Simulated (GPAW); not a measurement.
Consider BaS3 (P-42_1m).

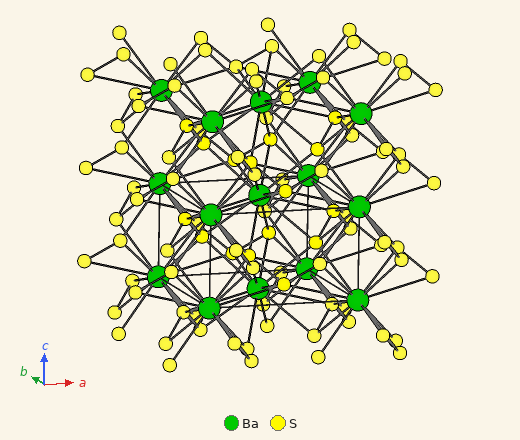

The structure (barium green, sulfur yellow). 1×1×2 cells are drawn. Some periodic images of atoms are drawn too.

```xyz
8
Lattice="6.9520 0.0000 0.0000 0.0000 6.9520 0.0000 0.0000 0.0000 4.2160" Properties=species:S:1:pos:R:3 pbc="T T T"
Ba    0.0000    0.0000    0.0000
Ba    3.4760    3.4760    0.0000
S     1.2366    4.7126    2.2126
S     2.2394    1.2366    2.0034
S     0.0000    3.4760    3.3243
S     3.4760    0.0000    0.8917
S     5.7153    2.2394    2.2126
S     4.7126    5.7153    2.0034
```

Absorber: atom 3, with 1 S at 2.07 Å, 2 Ba at 3.25 Å, 2 Ba at 3.38 Å, 2 S at 3.43 to 3.50 Å and 5 S at 3.56 to 3.62 Å (12-fold, site symmetry m). Method: GPAW, LDA, full core hole (charged cell), 16-atom cell with 8.1 Å between holes, 4×4×4 k points, dipole transitions, Gaussian full width 0.9 eV up to 4 eV, rising linearly to 3.5 eV at 25 eV.

**Question.** What does the S K edge look like?

Main maxima up to 24 eV above the zero (height): 0.2 eV (3.19), 1.6 eV (0.82), 4.5 eV (1.59), 8.0 eV (0.98) and 17.8 eV (1.09). A K edge sees empty p states on the absorber. The total-energy difference plus the lowest empty eigenvalue puts the zero at 2473.76 eV. One term is added: -16.82 eV, since the hole is spin-paired here and a spin-polarised one costs that much less in the free atom (computed apart). The photon energy is then 2456.94 eV. The functional and the charged cell's background leave an error in such absolute values: in the free atom LDA prices this hole 9.1 eV below PBE (computed apart), and PBE is itself good to a few eV.

The S K spectrum (energy from the lowest empty level; intensity scaled to a mean of 1 over the first 20 eV; polarised curves are means over the symmetry-equivalent atoms):

```
E (eV)  isotropic  ε ⊥ c  ε ∥ c
  -2.0       0.00   0.00   0.00
  -0.5       0.63   0.81   0.27
   1.0       0.75   0.73   0.80
   2.5       0.43   0.37   0.56
   4.0       1.36   1.21   1.68
   5.5       1.18   1.17   1.19
   7.0       0.88   0.87   0.90
   8.5       0.95   1.03   0.80
  10.0       0.87   0.88   0.85
  11.5       0.89   0.84   0.99
  13.0       0.86   0.87   0.83
  14.5       0.85   0.88   0.79
  16.0       0.97   0.93   1.05
  17.5       1.09   1.07   1.13
  19.0       1.04   1.06   0.99
  20.5       0.91   0.95   0.84
  22.0       0.81   0.83   0.79
  23.5       0.76   0.74   0.81
  25.0       0.78   0.74   0.87
  26.5       0.87   0.83   0.95
  28.0       0.93   0.91   0.97
  29.5       0.88   0.88   0.89
```

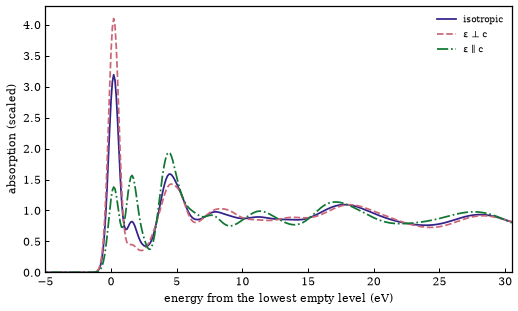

The S K edge.

The crystal has 2 inequivalent S sites and not all are shown here, while a measurement adds them all. The mesh is coarse (0.25 Å⁻¹ between points), so small maxima may be mesh ripples. The structure is a computed Materials Project entry and may be a hypothetical form.

What the underlying runs cost (GPAW, LDA, BaS3, cutoff 430 eV), all on 4 MPI ranks of Arm Neoverse V2, shared host:

| run | atoms | k-mesh | spectrum's k-mesh | empty bands | core hole | wall time |
| --- | --- | --- | --- | --- | --- | --- |
| SCF | 8 | 4×4×6 | – | – | – | 38 s |
| core-level spectrum | 16 | 3×3×3 | 4×4×4 | 244 | FCH | 16 min |

[Banner, clock and machine lines of the logs are left out without a mark of their own.]

[Logs are printed without paths, hosts, clocks, repeated set-up lines and the standing remarks that a program may print on its own settings, such as how far it seeks lower states.]

[Hosts, paths, dates, database ids (printed as entryN), source tags and the programs' standing remarks are cut or masked in the printed files.]

[Lists of maxima count a maximum above −3 eV only where it reaches 4 % of the highest in the window and stands out from its surroundings by 2 % of it (1.5 % where it reaches 55 %); shoulders and weaker maxima are passed over, and of the rest the first, up to two pre-edge ones and the few strongest are named.]
